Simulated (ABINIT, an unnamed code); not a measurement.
# Converging GW for KCaF3 (Pm-3m) in ABINIT

What does each rung of G0W0 on KCaF3 (Pm-3m) cost, and what does it buy?

Main program and level: ABINIT 10.8.3; PBEsol and many-body steps on it, plane waves.

### Step 1. Starting point

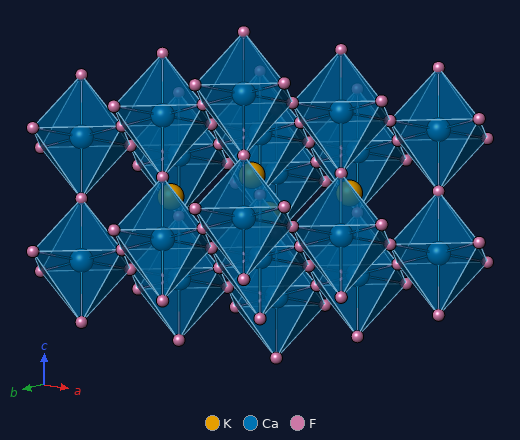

Start, viewed from a free direction; potassium orange, calcium blue, fluorine pink. 2×2×1 cells are drawn. Some periodic images of atoms are drawn too.

The cell and positions are those that the Materials Project relaxed with its own functionals (PBE, PBE+U or r2SCAN), kept fixed.

### Step 2. Empty states on the mesh, 2×2×2 mesh, 182 bands

This step: ABINIT 10.8.3; DFT, PBEsol, plane waves, norm-conserving pseudopotentials.

The sums over transitions need many empty states on a uniform mesh; this step solves for them.

Input file run.abi:

```
acell 3*1.0 Angstrom
rprim 
  4.481726000000 0.000000000000 0.000000000000
  0.000000000000 4.481726000000 0.000000000000
  0.000000000000 0.000000000000 4.481726000000
ntypat 3
znucl 19 20 9
natom 5
typat 1 2 3 3 3
xred 
  0.500000000000 0.500000000000 0.500000000000
  0.000000000000 0.000000000000 0.000000000000
  0.000000000000 0.500000000000 0.000000000000
  0.000000000000 0.000000000000 0.500000000000
  0.500000000000 0.000000000000 0.000000000000
pp_dirpath "pseudos"
pseudos "K.upf, Ca.upf, F.upf"
ecut 36
ngkpt 2 2 2
nshiftk 1
shiftk 0 0 0
kptopt 1
chksymbreak 0
iscf -2
irdden 1
istwfk *1
nband 182
nbdbuf 16
tolwfr 1e-09
nstep 60
prtvol 0
indata_prefix "in"
outdata_prefix "out"
tmpdata_prefix "tmp"
```

Run with:

```bash
$ OMP_NUM_THREADS=1 mpirun -n 4 abinit run.abi > log
```

Numbers of over 12 decimals in the logs are rounded to 6 here.

What it wrote:

```text
.Version 10.8.3 of ABINIT. v10.8.2 released Aug 2026.

 Symmetries : space group Pm -3 m (#221); Bravais cP (primitive cubic)
[... echo of the input left out ...]
== DATASET  1 ==================================================================
-   mpi_nproc: 4, omp_nthreads: 1 (-1 if OMP is not activated)

--- !DatasetInfo
iteration_state: {dtset: 1, }
dimensions: {natom: 5, nkpt: 4, mband: 182, nsppol: 1, nspinor: 1, nspden: 1, mpw: 6302, }
cutoff_energies: {ecut:  36.0, pawecutdg:  -1.0, }
[...]
2.74807    2.74807    2.75895    2.75895    2.75895    2.79274    2.79274    2.79274
   2.83950    2.83950    2.83950    2.84576    2.86406    2.86407    2.88153    2.88153
   2.88153    2.92974    2.93017    2.93131    2.94617    2.94845
 prteigrs : prtvol=0 or 1, do not print more k-points.

== END DATASET(S) ==============================================================
================================================================================

 -outvars: echo values of variables after computation  --------
            nband         182
             nkpt           4
          spgroup         221
 [... the other variables as echoed above ...]

 Calculation completed.
```

Run time: 45 s. Hardware: 4 MPI ranks of Arm Neoverse V2, shared host; peak memory 0.4 GiB; 3 min of CPU time.

This step gave:

* gap: 6.057 eV
* k of the valence top: 0.5, 0.5, 0.5
* k of the conduction bottom: 0, 0, 0
* least direct gap: 6.237 eV
* k points computed: 4
* lowest point of the top converged band, above the valence top: 75.9048 eV

On this mesh the gap is 6.057 eV.

The density comes from a self-consistent run that is not shown.

### Step 3. Screening, 2×2×2 mesh, 38 bands, screening to 62.6 eV

The RPA dielectric matrix is built and inverted for each q.

This step: RPA screening on PBEsol, plane waves, norm-conserving pseudopotentials.

run.abi, as its differences from that of step 2:

```diff
@@ -23,10 +23,11 @@
 chksymbreak 0
-iscf -2
-irdden 1
 istwfk *1
-nband 182
-nbdbuf 16
-tolwfr 1e-09
-nstep 60
-prtvol 0
+occopt 1
+irdwfk 1
+optdriver 3
+nband 38
+ecuteps 2.3
+inclvkb 2
+awtr 1
+symchi 1
 indata_prefix "in"
```

What it wrote:

```text
.Version 10.8.3 of ABINIT. v10.8.2 released Aug 2026.

 Symmetries : space group Pm -3 m (#221); Bravais cP (primitive cubic)
[... echo of the input left out ...]
== DATASET  1 ==================================================================
-   mpi_nproc: 4, omp_nthreads: 1 (-1 if OMP is not activated)

--- !DatasetInfo
iteration_state: {dtset: 1, }
dimensions: {natom: 5, nkpt: 4, mband: 38, nsppol: 1, nspinor: 1, nspden: 1, mpw: 6302, }
cutoff_energies: {ecut:  36.0, pawecutdg:  -1.0, }
electrons: {nelect:   4.00000000E+01, charge:   0.00000000E+00, occopt:   1.00000000E+00, tsmear:   1.00000000E-02, }

 SCREENING: Calculation of the susceptibility and dielectric matrices

 Based on a program developped by R.W. Godby, V. Olevano, G. Onida, and L. Reining.
 Incorporated in ABINIT by V. Olevano, G.-M. Rignanese, and M. Torrent.
.Using double precision arithmetic ; gwpc =  8

[... cell and pseudopotentials left out ...]
--------------------------------------------------------------------------------

 ==== K-mesh for the wavefunctions ====
 Number of points in the irreducible wedge :     4
[... list of points left out ...]
 Together with 48 symmetry operations and time-reversal symmetry
 yields     8 points in the full Brillouin Zone.

 ==== Q-mesh for the screening function ====
 Number of points in the irreducible wedge :     4
[... list of points left out ...]
 Together with 48 symmetry operations and time-reversal symmetry
 yields     8 points in the full Brillouin Zone.

 setmesh: FFT mesh size selected  =    30x   30x   30
          total number of points  =        27000

 vcoul_init : cutoff-mode = AUXILIARY_FUNCTION
 q-points for optical limit:   1
     1)      0.000010    0.000020    0.000030

- screening: taking advantage of time-reversal symmetry
- Maximum band index for partially occupied states nbvw = 20
- Remaining bands to be divided among processors   nbcw = 18
- Number of bands treated by each node ~4

 Number of electrons calculated from density =   40.0000; Expected =   40.0000
 average of density, n =  0.065846
 r_s =    1.5362
 omega_plasma =   24.7525 [eV]

 calculating chi0 at frequencies [eV] :
  1    0.000000E+00    0.000000E+00
  2    0.000000E+00    2.475252E+01

--------------------------------------------------------------------------------
  q-point number  1        q = ( 0.000000, 0.000000, 0.000000) [r.l.u.]
--------------------------------------------------------------------------------
[... chi0 elements left out ...]
 For q-point:  0.000010 0.000020 0.000030
  dielectric constant =   1.9010
  dielectric constant without local fields =   2.0075

  Average fulfillment of the sum rule on Im[epsilon] for q-point    1 :     19.65  [%]
[... wings left out ...]
  q-point number  2        q = ( 0.500000, 0.000000, 0.000000) [r.l.u.]
--------------------------------------------------------------------------------
[... chi0 elements left out ...]
  Average fulfillment of the sum rule on Im[epsilon] for q-point    2 :     27.13  [%]

 [... 2 further q-points ...]
```

Run time: 5.3 s. Hardware: 4 MPI ranks; peak memory 0.59 GiB.

This step gave:

* ε∞ with local fields, on this mesh, along the program's q direction: 1.901
* the same without local fields: 2.007
* plasma frequency: 24.75 eV
* plane waves in the screening matrix: 93

Local fields lower ε∞ by 5 %. On a Γ-centred mesh this coarse the value itself is usually too large, while a short band sum pulls it down.

### Step 4. 38 bands, 62.6 eV

The self-energy is evaluated for the states that the input lists, and the levels follow from it, in one-shot runs by the linearised quasiparticle equation.

This step: G0W0 on PBEsol, plane waves, norm-conserving pseudopotentials.

run.abi, as its differences from that of step 3:

```diff
@@ -26,8 +26,17 @@
 irdwfk 1
-optdriver 3
+optdriver 4
 nband 38
+gwcalctyp 0
+ecutsigx 36
+symsigma 1
+nkptgw 2
+kptgw 
+  0.5000000000 0.5000000000 0.5000000000
+  0.0000000000 0.0000000000 0.0000000000
+bdgw 
+  18 23
+  18 24
 ecuteps 2.3
-inclvkb 2
-awtr 1
-symchi 1
+irdscr 1
+ppmodel 1
 indata_prefix "in"
```

What it wrote:

```text
.Version 10.8.3 of ABINIT. v10.8.2 released Aug 2026.

 Symmetries : space group Pm -3 m (#221); Bravais cP (primitive cubic)
[... echo of the input left out ...]
== DATASET  1 ==================================================================
-   mpi_nproc: 4, omp_nthreads: 1 (-1 if OMP is not activated)

--- !DatasetInfo
iteration_state: {dtset: 1, }
dimensions: {natom: 5, nkpt: 4, mband: 38, nsppol: 1, nspinor: 1, nspden: 1, mpw: 6302, }
cutoff_energies: {ecut:  36.0, pawecutdg:  -1.0, }
electrons: {nelect:   4.00000000E+01, charge:   0.00000000E+00, occopt:   1.00000000E+00, tsmear:   1.00000000E-02, }

 SIGMA: Calculation of the GW corrections

 Based on a program developped by R.W. Godby, V. Olevano, G. Onida, and L. Reining.
 Incorporated in ABINIT by V. Olevano, G.-M. Rignanese, and M. Torrent.
.Using double precision arithmetic ; gwpc =  8

[... cell and pseudopotentials left out ...]
--------------------------------------------------------------------------------

 ==== K-mesh for the wavefunctions ====
 Number of points in the irreducible wedge :     4
[... list of points left out ...]
 Together with 48 symmetry operations and time-reversal symmetry
 yields     8 points in the full Brillouin Zone.

 ==== Q-mesh for screening function ====
 Number of points in the irreducible wedge :     4
[... list of points left out ...]
 Together with 48 symmetry operations and time-reversal symmetry
 yields     8 points in the full Brillouin Zone.

 vcoul_init : cutoff-mode = AUXILIARY_FUNCTION
 q-points for optical limit:   1
     1)      0.000010    0.000020    0.000030
 setmesh: FFT mesh size selected  =    45x   45x   45
          total number of points  =        91125

 Number of electrons calculated from density =   40.0000; Expected =   40.0000
 average of density, n =  0.065846
 r_s =    1.5362
 omega_plasma =   24.7525 [eV]

 === KS Band Gaps ===
  >>>> For spin  1
   Minimum direct gap =   6.2372 [eV], located at k-point      :   0.0000  0.0000  0.0000
   Fundamental gap    =   6.0567 [eV], Top of valence bands at :   0.5000  0.5000  0.5000
                                       Bottom of conduction at :   0.0000  0.0000  0.0000
 SIGMA fundamental parameters:
 PLASMON POLE MODEL  1
 number of plane-waves for SigmaX                 6235
 number of plane-waves for SigmaC and W             93
 number of plane-waves for wavefunctions          6235
 number of bands                                    38
 number of independent spin polarizations            1
 number of spinorial components                      1
 number of k-points in IBZ                           4
 number of q-points in IBZ                           4
 number of symmetry operations                      48
 number of k-points in BZ                            8
 number of q-points in BZ                            8
 number of frequencies for dSigma/dE                 9
 frequency step for dSigma/dE [eV]                0.25
 number of omega for Sigma on real axis              0
 max omega for Sigma on real axis  [eV]           0.00
 zcut for avoiding poles [eV]                     0.10

 EPSILON^-1 parameters (SCR file):
 dimension of the eps^-1 matrix on file             93
 dimension of the eps^-1 matrix used                93
 number of plane-waves for wavefunctions          6235
 number of bands                                    38
 number of q-points in IBZ                           4
 number of frequencies                               2
 number of real frequencies                          1
 number of imag frequencies                          1

 matrix elements of self-energy operator (all in [eV])

 Perturbative Calculation

--- !SelfEnergy_ee
iteration_state: {dtset: 1, }
kpoint     : [   0.500,    0.500,    0.500, ]
spin       : 1
KS_gap     :    9.665
QP_gap     :   15.358
Delta_QP_KS:    5.693
data: !SigmaeeData |
     Band     E0 <VxcDFT>   SigX SigC(E0)      Z dSigC/dE  Sig(E)    E-E0       E
       18  -0.452 -22.095 -29.579   4.507   0.805  -0.242 -24.492  -2.397  -2.849
       19  -0.452 -22.095 -29.579   4.507   0.805  -0.242 -24.492  -2.397  -2.849
       20  -0.452 -22.095 -29.579   4.507   0.805  -0.242 -24.492  -2.397  -2.849
       21   9.213  -9.943  -4.578  -1.735   0.908  -0.101  -6.647   3.296  12.509
       22   9.213  -9.943  -4.578  -1.735   0.908  -0.101  -6.647   3.296  12.509
       23   9.213  -9.943  -4.578  -1.735   0.908  -0.101  -6.647   3.296  12.509

--- !SelfEnergy_ee
iteration_state: {dtset: 1, }
kpoint     : [   0.000,    0.000,    0.000, ]
spin       : 1
KS_gap     :    6.237
QP_gap     :   10.669
Delta_QP_KS:    4.432
data: !SigmaeeData |
     Band     E0 <VxcDFT>   SigX SigC(E0)      Z dSigC/dE  Sig(E)    E-E0       E
[...]
22   8.376 -12.906  -6.207  -2.044   0.890  -0.124  -8.765   4.141  12.517
       23   8.376 -12.906  -6.207  -2.044   0.890  -0.124  -8.765   4.141  12.517
       24   8.376 -12.906  -6.207  -2.044   0.890  -0.124  -8.765   4.141  12.517

== END DATASET(S) ==============================================================
================================================================================

 -outvars: echo values of variables after computation  --------
           etotal      0.0000000000E+00
            nband          38
             nkpt           4
          spgroup         221
 [... the other variables as echoed above ...]

 Calculation completed.
```

Elapsed: 3.7 s, on 4 MPI ranks; peak memory 0.66 GiB.

Numbers from this step:

```yaml
g0w0_gap_on_the_points_computed: 10.49 eV
starting_gap_on_the_mesh: 6.057 eV
k_of_the_valence_top: 0.5, 0.5, 0.5
k_of_the_conduction_bottom: 0, 0, 0
z_at_the_valence_top: 0.805
z_at_the_conduction_bottom: 0.906
least_direct_g0w0_gap_on_the_computed_points: 10.67 eV
```

The gap on the mesh goes from 6.06 eV to 10.49 eV, a correction of +4.43 eV.

### Step 5. Screening, 2×2×2 mesh, 79 bands, screening to 114.3 eV

This step: RPA screening on PBEsol, plane waves, norm-conserving pseudopotentials.

run.abi, as its differences from that of step 4:

```diff
@@ -26,17 +26,8 @@
 irdwfk 1
-optdriver 4
-nband 38
-gwcalctyp 0
-ecutsigx 36
-symsigma 1
-nkptgw 2
-kptgw 
-  0.5000000000 0.5000000000 0.5000000000
-  0.0000000000 0.0000000000 0.0000000000
-bdgw 
-  18 23
-  18 24
-ecuteps 2.3
-irdscr 1
-ppmodel 1
+optdriver 3
+nband 79
+ecuteps 4.2
+inclvkb 2
+awtr 1
+symchi 1
 indata_prefix "in"
```

What it wrote:

```text
.Version 10.8.3 of ABINIT. v10.8.2 released Aug 2026.

 Symmetries : space group Pm -3 m (#221); Bravais cP (primitive cubic)
[... echo of the input left out ...]
== DATASET  1 ==================================================================
-   mpi_nproc: 4, omp_nthreads: 1 (-1 if OMP is not activated)

--- !DatasetInfo
iteration_state: {dtset: 1, }
dimensions: {natom: 5, nkpt: 4, mband: 79, nsppol: 1, nspinor: 1, nspden: 1, mpw: 6302, }
cutoff_energies: {ecut:  36.0, pawecutdg:  -1.0, }
electrons: {nelect:   4.00000000E+01, charge:   0.00000000E+00, occopt:   1.00000000E+00, tsmear:   1.00000000E-02, }

 SCREENING: Calculation of the susceptibility and dielectric matrices

 Based on a program developped by R.W. Godby, V. Olevano, G. Onida, and L. Reining.
 Incorporated in ABINIT by V. Olevano, G.-M. Rignanese, and M. Torrent.
.Using double precision arithmetic ; gwpc =  8

[... cell and pseudopotentials left out ...]
--------------------------------------------------------------------------------

 ==== K-mesh for the wavefunctions ====
 Number of points in the irreducible wedge :     4
[... list of points left out ...]
 Together with 48 symmetry operations and time-reversal symmetry
 yields     8 points in the full Brillouin Zone.

 ==== Q-mesh for the screening function ====
 Number of points in the irreducible wedge :     4
[... list of points left out ...]
 Together with 48 symmetry operations and time-reversal symmetry
 yields     8 points in the full Brillouin Zone.

 setmesh: FFT mesh size selected  =    32x   32x   32
          total number of points  =        32768

 vcoul_init : cutoff-mode = AUXILIARY_FUNCTION
 q-points for optical limit:   1
     1)      0.000010    0.000020    0.000030

- screening: taking advantage of time-reversal symmetry
- Maximum band index for partially occupied states nbvw = 20
- Remaining bands to be divided among processors   nbcw = 59
- Number of bands treated by each node ~14

 Number of electrons calculated from density =   40.0000; Expected =   40.0000
 average of density, n =  0.065846
 r_s =    1.5362
 omega_plasma =   24.7525 [eV]

 calculating chi0 at frequencies [eV] :
  1    0.000000E+00    0.000000E+00
  2    0.000000E+00    2.475252E+01

--------------------------------------------------------------------------------
  q-point number  1        q = ( 0.000000, 0.000000, 0.000000) [r.l.u.]
--------------------------------------------------------------------------------
[... chi0 elements left out ...]
 For q-point:  0.000010 0.000020 0.000030
  dielectric constant =   2.0007
  dielectric constant without local fields =   2.1593

  Average fulfillment of the sum rule on Im[epsilon] for q-point    1 :     38.80  [%]
[... wings left out ...]
  q-point number  2        q = ( 0.500000, 0.000000, 0.000000) [r.l.u.]
--------------------------------------------------------------------------------
[... chi0 elements left out ...]
  Average fulfillment of the sum rule on Im[epsilon] for q-point    2 :     46.25  [%]

 [... 2 further q-points ...]
```

It took 11 s on 4 MPI ranks; peak memory 0.83 GiB.

This step gave:

- ε∞ with local fields, on this mesh, along the program's q direction: 2.001
- the same without local fields: 2.159
- plasma frequency: 24.75 eV
- plane waves in the screening matrix: 251

(Part 1 of 2 ends here.)

[Paths, hosts, dates, memory and timing lines, banners, echoed tables and standing remarks are left out of the program output.]

[Logs are printed without paths, hosts, clocks, repeated set-up lines and the standing remarks that a program may print on its own settings, such as how far it seeks lower states.]

[Runs of the session that timed out or met a known fault of the program may be left out.]

[Hosts, paths, dates, database ids (printed as entryN), source tags and the programs' standing remarks are cut or masked in the printed files.]

[G0W0 gaps are taken among the corrected bands and points alone; a level outside them can change the order at an edge.]

[Where the unnamed code stands beside ABINIT at settings called matched, ABINIT's density can come from a denser mesh and the files from another edition; pairs whose starting gaps differed by over 0.03 eV were left out, so agreement reads better than it is.]
